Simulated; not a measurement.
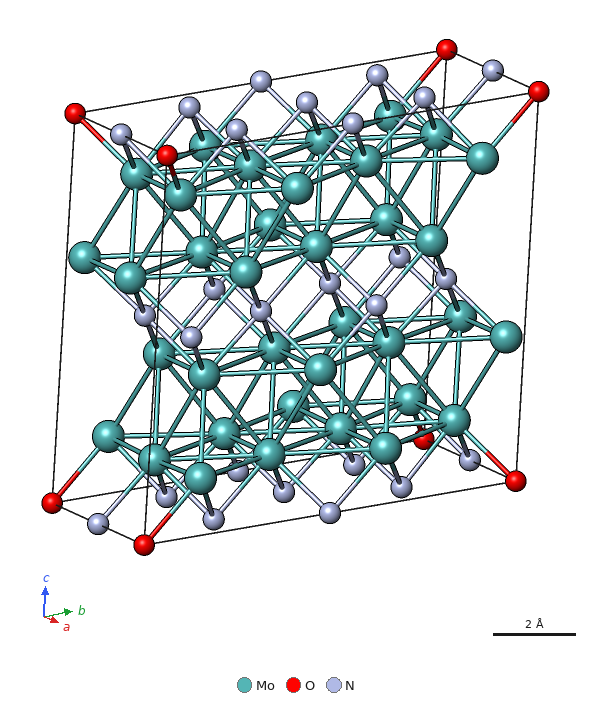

The structure as given in the input (ball-and-stick view of the cell of the calculation, seen slightly off an axis).

Single-point calculation, with input and output: Mo$_{32}$N$_{15}$O (part 1 of 2)

- system: Mo$_{32}$N$_{15}$O (defect cell, 48 atoms in the cell)
- method: DFT PBE, scalar-relativistic, plane waves, PAW, spin-polarised

The structure derives from a Materials Project entry.

## What the program printed
```
Warning: checkpoint.read: spin seed differs: saved ae4daf2fa780…, current 083a080d8c0e…; the loaded state replaces the seed-built initial guess (but the starting_ns of a DFT+U solve that opens without the state's occupation matrices), so the run may converge into the producing seed's basin, or, where the symmetry group that follows from this deck's starting moments and starting_ns does not hold the saved magnetisation, lose that magnetisation at its first build. Where atoms have moved since the state was saved, this difference can also decide whether moments are moved with them. A self-consistent run of this deck without the state starts from its starting moments and, under a DFT+U term, its starting_ns
scf.n_extra_bands = 18 over 265 filled bands (N_el = 529.0): the run solves 283 bands
Engine: dft, x86_64-unknown-linux-gnu
Pseudopotentials: kind: paw
Pseudopotential: Mo, paw, valence charge 14, recommended cutoff 420 eV (normal), Mo.paw
Pseudopotential: O, paw, valence charge 6, recommended cutoff 420 eV (normal), O.paw
Pseudopotential: N, paw, valence charge 5, recommended cutoff 420 eV (normal), N.paw
Functional definition: PBE
  parameter kappa = 0.804
  parameter beta = 0.06672455060314922
  exchange = pbe_x(kappa = kappa, mu = beta*pi^2/3)
  correlation = pbe_c(beta = beta)
Crystal: 48 atoms, lattice volume = 575.518 Å³
Basis set: ecut = 420 eV, 11289 PW (Γ), exchange–correlation on 80×144×144 points (8 copies of the dense FFT grid, shifted against one another)
Bands: 283, of which v1, the nominal top of the filled ones, is band 265 counted from 1 (264 counted from 0)
Symmetry: 1 space group operations
Space group: P1 (ITA 1), of the structure as read, at distance tolerance 8.3e-5 Å
k-points: 2
Non-local potential: Mo, projectors of the file, l = 0: 3, l = 1: 2, l = 2: 2, l = 3: 1
Non-local potential: O, projectors of the file, l = 0: 2, l = 1: 2, l = 2: 1
Non-local potential: N, projectors of the file, l = 0: 2, l = 1: 2, l = 2: 1
PAW form: soft (Blöchl's): semilocal exchange-correlation on the pseudo side does not see the compensation charge
PAW one-centre angular grid: Mo, 590 points (default); XC on 64 Gauss nodes
PAW one-centre angular grid: O, 110 points (default); XC on 64 Gauss nodes
PAW one-centre angular grid: N, 110 points (default); XC on 64 Gauss nodes
Initial density: read from a saved state, or passed on in memory by an earlier SCF of this step, an earlier step, the calling program or the single point that the run made first
Stability of the state it starts from, as read at its close in the collinear treatment: not read negative (Ritz values of 1 − χ₀K, real part plus size of imaginary part, from 0.97 to 1.1, by its mixing steps under no symmetry); its run was given moments
Initial wavefunctions: pseudopotential atomic-orbital guess
Functional: x = pbe(κ = 0.804, μ = 0.2195149727645171), c = pbe(β = 0.06672455060314922)
iter 1 solved again at ethr=6.65e-8 eV; its pass at ethr=3.10e-3 eV (dr2=3.52e-4 eV) is discarded
SCF iter   1: F=—  HF=-164929.696815 eV  |F-HF|=—  |Δ(HF+E_count)|=         —  Δρ=5.84e-7 (↑5.25e-7 ↓5.84e-7)  dr2=8.23e-9  dr2_m=3.44e-10  M=-0.000 μB ∫|m|=0.000 μB  β_m=0.30  ethr=6.65e-8  ⟨swp⟩=3.5  Hψ=7076  notcnv=0
eigensolver tolerance schedule: the retry pair's looser diagonalisation over-reported the residual by 42725.50 of it (diagonalisation noise at 10.92 of the residual, at the tolerance the schedule requests for it); recorded, not acted on — ethr = c·dr2/N_el stays at c = 1.0e-1
preconditioner: auto → Resta (q_TF=auto, 2.690 Å⁻¹)  ε∞=19.6  [insulator: Δε(μ)=0.056 eV  Ē_g=5.928 eV  σ=0.050 eV  W_gap=0.57  n_scr=192 (ndim 8)  ℏωp=25.6 eV  f_vac=0.000  D(μ)=20.28/eV (n_scr^D=154)  ε∞_Penn≈19.6]
spin=Collinear: Resta preconditioning applied to the charge; magnetization (m = ρ↑ − ρ↓) channel mixes plain (no charge-response kernel on spin).
SCF iter   2: F=—  HF=-164929.697325 eV  |F-HF|=—  |Δ(HF+E_count)|=   5.10e-4  Δρ=4.09e-7 (↑4.09e-7 ↓3.39e-7)  dr2=4.40e-9  dr2_m=2.75e-10  M=-0.000 μB ∫|m|=0.000 μB  β_m=0.26  ethr=1.56e-12  ⟨swp⟩=8.5  Hψ=4304  notcnv=0
SCF iter   3: F=-164929.697325 eV  HF=-164929.697325 eV  |F-HF|=3.78e-10  |Δ(HF+E_count)|=  2.62e-10  Δρ=2.89e-7 (↑2.89e-7 ↓2.53e-7)  dr2=7.22e-10  dr2_m=2.47e-10  M=-0.000 μB ∫|m|=0.000 μB  ethr=1.00e-12  ⟨swp⟩=1.0  Hψ=2290  notcnv=0
SCF 1 converged in 3 iterations: F = -164929.697325 eV  dr2 = 7.22e-10
  greatest PAW one-centre occupation: 0.998 electrons in one spin orbital (limit 2), on the Mo atom at site 16 (counted from 0), in its partial waves of l = 0
NSCF: frozen V_eff on 2 k-points
SCF converged after 3 iterations
Stability not told: the check came to no verdict; the value that it reports is 3.1e-1 (residual 2.9e-6): no lower mode is shown, and none is ruled out
Magnetization: -0.0001 μB (264.4999 up, 264.5001 down)
Absolute magnetization: 0.0002 μB (∫|ρ↑−ρ↓|, with the PAW one-centre terms)
Spin contamination: 0.0000 ħ² per cell (⟨S²⟩ above its minimum at these occupations)
Per-site moments (μB) at R_I (Å): [(6.299916648615792e-7, 0.8733722732215012), (-2.4991300876386128e-6, 0.8815175098243043), (-1.531531744512767e-6, 0.8745852750683547), (-4.7609727502529785e-6, 0.8767774861387653), (-6.607505082215407e-6, 0.87397438128251), (-1.845285414631225e-6, 0.8899211953073954), (-1.0579388199397396e-5, 0.8762403623407522), (-1.0071898935963003e-5, 0.8801609524088282), (2.479926832959053e-6, 0.8746926946774436), (2.1137900210409e-6, 0.8793975776126847), (-2.0600190538338685e-6, 0.8722713994524158), (-4.061309299817563e-6, 0.876109512910847), (-2.667256478395544e-6, 0.8736041565187457), (-3.0144233152061e-6, 0.8734728579754947), (-1.7083995327496212e-7, 0.8764515881071132), (6.32288117479339e-8, 0.8774158689702137), (1.693172459337992e-8, 0.8774517625317162), (-5.113461408410765e-8, 0.8762931773973828), (-2.9973555313734725e-6, 0.8732659182201687), (-2.6020119506349462e-6, 0.8733493353559206), (-4.109560407070323e-6, 0.8758661007086087), (-2.127033089704106e-6, 0.8723322803942318), (2.136024485748938e-6, 0.8793046792568286), (2.5348993822429826e-6, 0.8745848229613733), (-1.0154878129118502e-5, 0.8800873694257944), (-1.0745839652822526e-5, 0.8759811654334265), (-1.8487974696163397e-6, 0.8898452218116154), (-6.601036798287618e-6, 0.874127031291983), (-4.685429810881375e-6, 0.8768873304967991), (-1.5749742464737918e-6, 0.8745704341587842), (-2.4926947662338532e-6, 0.8816719768783756), (6.303653597651067e-7, 0.8733979369307437), (-9.84310892577085e-7, 0.8947936154628868), (-2.9508025366209356e-7, 0.8767774861387653), (-3.3727042704897747e-7, 0.8774517625317162), (-5.027562812208756e-7, 0.8745852750683547), (3.2032671319884723e-7, 0.8762931773973828), (-9.951253914782527e-8, 0.8733979369307437), (6.356237366726884e-8, 0.8732659182201687), (4.539414633975724e-7, 0.8733493353559206), (2.145942904256604e-7, 0.8758661007086087), (3.480012010145133e-8, 0.8723322803942318), (-3.5721881514112147e-7, 0.8774158689702137), (2.8259905234022752e-8, 0.8722713994524158), (3.3250987263914784e-7, 0.8764515881071132), (4.598837577621444e-7, 0.8736041565187457), (-1.0409407132005976e-7, 0.8733722732215012), (-4.876009072002085e-7, 0.8745704341587842)]
Free energy (F): -164929.697325 eV
Harris-Foulkes:  -164929.697325 eV  (|F-HF|=3.78e-10)
Internal energy: -164929.671979 eV  (E = F + TS)
E sigma→0 (E₀):  -164929.684652 eV
Entropy (-TS):   -0.025346 eV (-0.528 meV/atom)
Fermi energy:    20.751807 eV
--- Per-component energies (eV) ---
  E_band       = -1220.342540
  E_kinetic    = 16278.304235
  E_local      = -26821.170510  (includes V_loc(G=0)·N_el)
  E_nonlocal   = 5289.524695
  E_hartree    = 8768.007244
  E_xc         = -6857.955153
  E_vxc        = -8585.499354  (∫ρ·V_xc dr)
  E_paw        = -104500.946466  (= ΣΔE_a)
  E_vpaw       = -4917.520384  (= ΣTr[D̂ρ^β])
  E_aug_tail   = 0.004942  (compensation charges beyond the density's cutoff)
  E_ewald      = -57085.440966
  E_smearing   = -0.025346  (= −TS)
  E_closure    = -0.000000  (closes the sum)
  Σ components = -164929.697325   (vs F -164929.697325, Δ=0.00e0)
--- Forces (eV/Å), atoms counted from 1 ---
  atom   1  Mo    -0.00396048    -0.00026818    -0.00433965
  atom   2  Mo    -0.01597453    -0.01163702    -0.00643507
  atom   3  Mo    -0.00537904    -0.00313696    -0.00017038
  atom   4  Mo    -0.01936610    -0.00005952    -0.00055044
  atom   5  Mo     0.01021624     0.00230615    -0.00633763
  atom   6  Mo    -0.00831081    -0.00485919    -0.00175076
  atom   7  Mo     0.00018291    -0.00213625    -0.01393891
  atom   8  Mo     0.00787564    -0.00266719    -0.00997630
  atom   9  Mo    -0.01060619     0.00657170    -0.00553481
  atom  10  Mo     0.00741784     0.00427197    -0.00126509
  atom  11  Mo    -0.00484412    -0.00270858    -0.01199012
  atom  12  Mo    -0.01021647    -0.00318124    -0.00124250
  atom  13  Mo     0.00950567    -0.00076495    -0.00888473
  atom  14  Mo     0.00574251     0.00066476    -0.00750054
  atom  15  Mo     0.00525657    -0.00085848    -0.00403638
  atom  16  Mo     0.00116591    -0.01012921    -0.01262059
  atom  17  Mo     0.00526129     0.01450877     0.01613746
  atom  18  Mo     0.00022194     0.00333924     0.00326027
  atom  19  Mo    -0.00864937    -0.00433658     0.00822457
  atom  20  Mo    -0.01063251     0.00021684     0.00530836
  atom  21  Mo     0.00784273     0.00268121     0.00167230
  atom  22  Mo     0.00691465     0.00576615     0.00922126
  atom  23  Mo    -0.00513994    -0.00418921     0.00234877
  atom  24  Mo     0.00518889    -0.00728766     0.00552082
  atom  25  Mo    -0.00434375     0.00337158     0.00794609
  atom  26  Mo    -0.00471106     0.00285865     0.00986322
  atom  27  Mo     0.00975668     0.00499055     0.00676148
  atom  28  Mo    -0.00490798    -0.00000273     0.01074006
  atom  29  Mo     0.01569457     0.00295410    -0.00126617
  atom  30  Mo     0.00878891     0.00255117     0.00422664
  atom  31  Mo     0.01158809     0.00903545     0.00732234
  atom  32  Mo     0.00171103     0.00270192     0.00458052
  atom  33  O     -0.00978983    -0.00542659    -0.00251648
  atom  34  N      0.00014411    -0.00323888     0.00092221
  atom  35  N      0.00069445     0.00885083    -0.00678841
  atom  36  N      0.00091925    -0.00001297    -0.00945356
  atom  37  N      0.01258620    -0.00307369     0.00266170
  atom  38  N      0.00163197     0.00165049    -0.00524928
  atom  39  N      0.00095048     0.00152427     0.00247508
  atom  40  N      0.00461178    -0.00362651     0.00056809
  atom  41  N      0.00131993    -0.00094219    -0.00047910
  atom  42  N     -0.00499442     0.00690733    -0.00373303
  atom  43  N     -0.00066189    -0.00931223     0.00486527
  atom  44  N      0.00443569    -0.00395289     0.00093843
  atom  45  N     -0.00811104    -0.00011303     0.00124236
  atom  46  N     -0.00495207     0.00456691    -0.00220872
  atom  47  N     -0.00164972    -0.00384591     0.00415627
  atom  48  N     -0.00042364    -0.00052054     0.00730396
  max |Σ_I F_I| component: 1.64e-6 eV/Å
--- Band table (eV) ---
  k-point 0 ↑: bands = ["-40.7487", "-40.7201", "-40.6658", "-40.6619", "-40.6443", "-40.6391", "-40.6378", "-40.6147", "-40.5963", "-40.5924", ... 73 levels left out ..., "-14.6202", "-14.6180", "-14.6131", "-14.6031", "-14.6006", "-14.5770", "-14.5635", "-14.5575", "-14.5476", "-14.5319", "-14.5227", "-14.5094", "-14.5070", "-14.4809", "-14.4687", "-14.4622", "-14.4547", "-14.4483", "-14.4454", "-14.4401", "-14.4369", "-14.4321", "-14.4277", "-14.4146", "-14.4072", "-14.3993", "-14.3982", "-14.3929", "-14.3901",
      "-14.3788", "-14.3759", "-14.3737", "-14.3688", "-14.3520", "-14.3304", "-14.3216", "-14.3124", "-14.3031", "-14.3002", "-14.2915", "-14.2853", "-14.2639", "-14.2479", "-14.2280", "-14.2103", "-0.2111", "4.0084", "4.2127", "4.4562", "4.4757", "4.5094", "4.5728", "4.7858", "4.8133", "4.8436", "4.8541", "4.8637", "4.8894", "4.9052", "4.9194", "4.9351", "12.3908", "12.5152", "12.5836", "12.7336", "12.7992", "12.8251", "12.9263", "13.0200",
      "13.2165", "13.2523", "13.3969", "13.4441", "13.5116", "13.5213", "13.6360", "13.7122", "13.7955", "13.8350", "13.8607", "13.8890", "13.9256", "13.9332", "13.9827", "14.0015", "14.0545", "14.0916", "14.1334", "14.1801", "14.2358", "14.2754", "14.3870", "14.4469", "14.5696", "14.6730", "15.0493", "15.1181", "15.3345", "15.3908", "15.5046", "15.5533", "15.6810", "15.6942", "15.8203", "15.8394", "15.8569", "15.8785", "15.8827", "15.9160",
      "16.0425", "16.2088", "16.2203", "16.2334", "16.2409", "16.5358", "16.5993", "16.6417", "16.8557", "16.8657", "17.3112", "17.3302", "17.3593", "17.3792", "17.4329", "17.4441", "17.6194", "17.6593", "17.6741", "17.7736", "17.8064", "17.8288", "17.9605", "17.9609", "18.0173", "18.0203", "18.0531", "18.0547", "18.2024", "18.2310", "18.2839", "18.3017", "18.4713", "18.5101", "18.6143", "18.6555", "18.7441", "18.8963", "19.0231", "19.0872",
      "19.0958", "19.1520", "19.1601", "19.2077", "19.2206", "19.2255", "19.2460", "19.2483", "19.2592", "19.3131", "19.3175", "19.3628", "19.5525", "19.5699", "19.6256", "19.7103", "19.8883", "19.9502", "19.9771", "20.0603", "20.0998", "20.1085", "20.1662", "20.2399", "20.2413", "20.2585", "20.2697", "20.2945", "20.3782", "20.6574", "20.6785", "20.8178", "20.9397", "20.9423", "20.9771", "21.0149", "21.0453", "21.0940", "21.0946", "21.1072",
      "21.1398", "21.1671", "21.1726", "21.1735", "21.3448", "21.3598", "21.4383", "21.4660", "21.4701", "21.4929", "21.7928"]
```

The run behind this (48 atoms in its input, 3 SCF iterations) needed 66 s of wall time on 8 threads of Intel Xeon Platinum 8259CL (Skylake/Cascade Lake), with a peak memory of 4.9 GiB. The command was `dft run input.yaml --threads 8 --pin off --max-ram 16384MiB --backend cpu --events-out ev --progress --plain --runs-dir out`. The host was shared with other jobs. The program was a development build.
